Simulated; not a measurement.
Ge14H20: single-point calculation

The run: single-point calculation of Ge14H20 (Ge14H20 off sphere). Method and program: RKS PBE0-D4/def2-TZVP.

The geometry comes from this level: PBE-D4/def2-SVP.

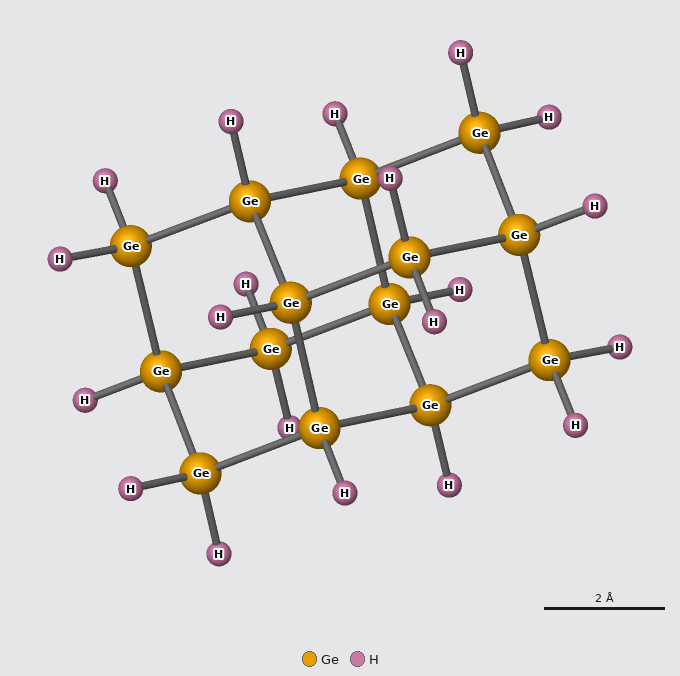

Fig. 1: The structure (ball-and-stick view, seen at a tilt). Sticks mark near contacts.

**Results in brief**

```tsv
quantity	value
outcome	converged
total energy	−791492.3208 eV
mean-field energy	−791490.4126 eV
dispersion energy	−1.9082 eV
SCF solution under orbital rotations	stable
HOMO	−7.04 eV
LUMO	−0.97 eV
hardware	4 CPU threads and a GPU, shared host
wall time	21 s (CPU time 20 s)
peak memory	1.2 GiB
```

**The input**
```yaml
crystal:
  periodic: [false, false, false]
  atoms:
    - {symbol: Ge, position_ang: [0.713266, -3.542151, 0.713723]}
    - {symbol: Ge, position_ang: [-2.128474, 2.130681, -2.126263]}
    - {symbol: Ge, position_ang: [0.691312, -0.697605, -2.121618]}
    - {symbol: Ge, position_ang: [-2.123858, -0.695397, 0.697538]}
    - {symbol: Ge, position_ang: [0.717461, -0.719528, 3.539034]}
    - {symbol: Ge, position_ang: [0.695326, 2.120084, 0.697486]}
    - {symbol: Ge, position_ang: [3.540510, -0.715873, 0.711763]}
    - {symbol: Ge, position_ang: [-3.540826, 0.719333, -0.711556]}
    - {symbol: Ge, position_ang: [-0.700069, -2.123077, -0.694759]}
    - {symbol: Ge, position_ang: [2.129974, -2.131053, 2.124446]}
    - {symbol: Ge, position_ang: [-0.715369, 0.718451, -3.539525]}
    - {symbol: Ge, position_ang: [-0.711523, 3.541266, -0.715263]}
    - {symbol: Ge, position_ang: [2.118900, 0.694135, -0.696988]}
    - {symbol: Ge, position_ang: [-0.695317, 0.693431, 2.123929]}
    - {symbol: H, position_ang: [1.598089, -4.458299, -0.183482]}
    - {symbol: H, position_ang: [-0.180075, -4.456595, 1.604215]}
    - {symbol: H, position_ang: [-3.029574, 3.032917, -3.026999]}
    - {symbol: H, position_ang: [1.595990, -1.602928, -3.017339]}
    - {symbol: H, position_ang: [-3.021030, -1.599200, 1.602304]}
    - {symbol: H, position_ang: [-0.176826, -1.609072, 4.453491]}
    - {symbol: H, position_ang: [1.605654, 0.174515, 4.455036]}
    - {symbol: H, position_ang: [1.602975, 3.013503, 1.602110]}
    - {symbol: H, position_ang: [4.457375, -1.601560, -0.183817]}
    - {symbol: H, position_ang: [4.453702, 0.180241, 1.600740]}
    - {symbol: H, position_ang: [-4.460126, -0.172848, -1.598231]}
    - {symbol: H, position_ang: [-4.451948, 1.609369, 0.185656]}
    - {symbol: H, position_ang: [-1.606330, -3.018098, -1.599202]}
    - {symbol: H, position_ang: [3.031943, -3.033092, 3.024513]}
    - {symbol: H, position_ang: [-1.601940, -0.170693, -4.461769]}
    - {symbol: H, position_ang: [0.184946, 1.608559, -4.447525]}
    - {symbol: H, position_ang: [0.188373, 4.449233, -1.605828]}
    - {symbol: H, position_ang: [-1.595653, 4.463591, 0.176219]}
    - {symbol: H, position_ang: [3.011932, 1.599953, -1.603875]}
    - {symbol: H, position_ang: [-1.598807, 1.597806, 3.021835]}
basis:
  gaussian: {orbitals: def2-TZVP, fitting: {mean_field: def2-universal-jkfit}, initial_orbitals: start.molden}
hamiltonian: {xc: pbe0, dispersion: d4}
scf: {omitted_lower_state_checks: [starts]}
output: {orbitals: {seedname: orbitals}}
```

Command:
```bash
dft run in.yaml --threads 4 --pin off --events-out ev --progress --plain --max-ram 66560MiB --backend cuda --devices 0, --max-vram 37GiB
```

**Output**
```
Functional definition: PBE0
  name "PBE0"
  cite "Adamo & Barone, J. Chem. Phys. 110, 6158 (1999) doi:10.1063/1.478522"
  cite "Perdew, Burke & Ernzerhof, Phys. Rev. Lett. 77, 3865 (1996) doi:10.1103/PhysRevLett.77.3865"
  parent pbe
  parameter a = 0.25
  parameter kappa = 0.804
  parameter beta = 0.06672455060314922
  exchange = (1 - a)*pbe_x(kappa = kappa, mu = beta*pi^2/3) + a*exact_x
  correlation = pbe_c(beta = beta)
these checks for a lower state are left out or cut short: starts
4084 factors; integrals over basis functions are off by at most 6.2e-1 eV
mean field evaluation 1: about -791484.2540 eV, gradient 3.8e2 eV
mean field evaluation 2: about -791490.1841 eV, gradient 9.9e0 eV
mean field evaluation 4: about -791490.4120 eV, gradient 2.3e-1 eV
mean field evaluation 8: about -791490.4125 eV, gradient 1.5e-5 eV
mean field -791490.41250523 eV, -29086.7361680967 hartree, gradient 1.5e-5 eV, S^2 0.000000; 0 other end points of the search recorded, 0 dependent functions left out
reference -791490.41257758 eV, -29086.7361707556 hartree; 234, 234 occupied and 558, 558 virtual orbitals, 4084 factors
Total energy: -791492.32079741 eV, -29086.8062965410 hartree
Checks for a lower state left out: starts
```

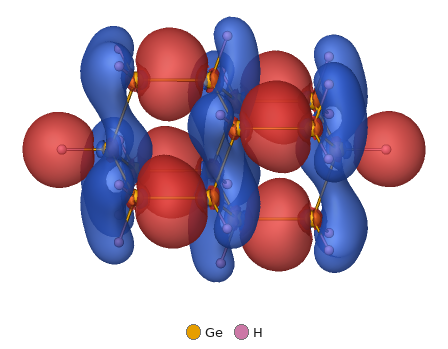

Fig. 2: One frontier orbital at ±0.03 Å⁻³ᐟ² (blue and red are the two phases), seen from the side. The HOMO, at −7.04 eV. It is spread over the whole molecule; it is gerade (even under inversion).

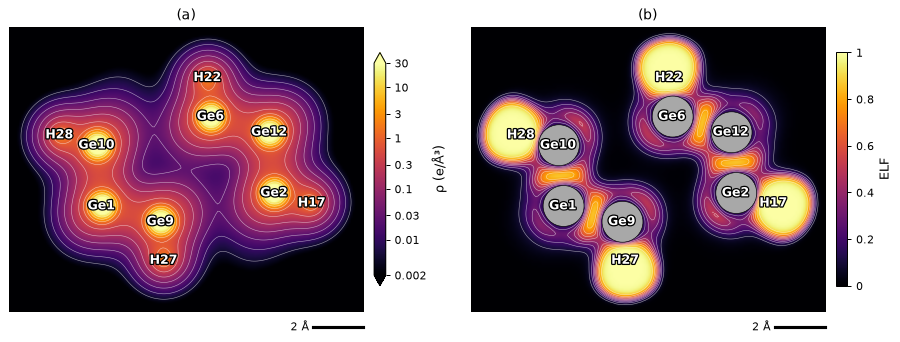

Fig. 3: (a) total electron density; (b) ELF on the plane of atoms Ge1, Ge9 and H27. Grey discs, where drawn, cover atomic cores. The section cuts through Ge and H sites. Ge–Ge (2.45 Å): ρ at the midpoint is about 0.55 e/Å³; the ELF peaks at about 0.85 between the atoms, which marks a covalent bond.

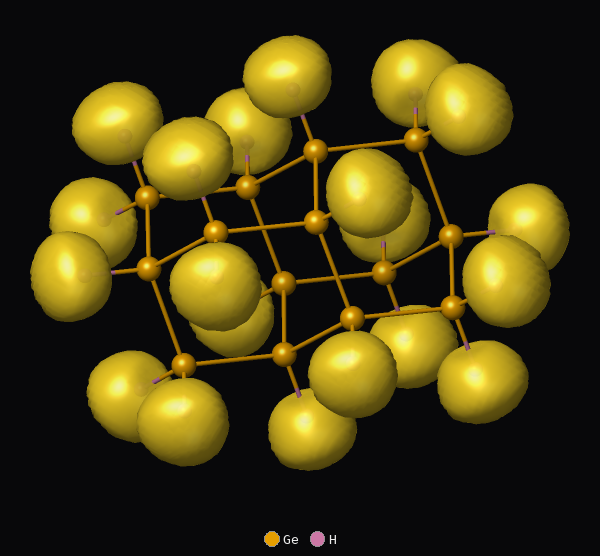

Fig. 4: Isosurface of the ELF at 0.9 (yellow), seen at a tilt. Core shells and regions of very low density are left out. Values along some short contacts: Ge–H (1.56 Å): the ELF climbs to about 1 towards the hydrogen.

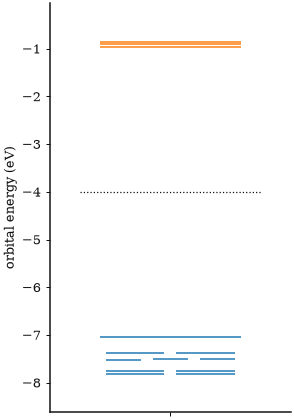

Fig. 5: Orbital energies near the frontier; the dotted line parts filled from empty levels, and levels within 0.02 eV of each other stand side by side. Highest filled −7.04 eV, lowest empty −0.97 eV, 6.07 eV apart.
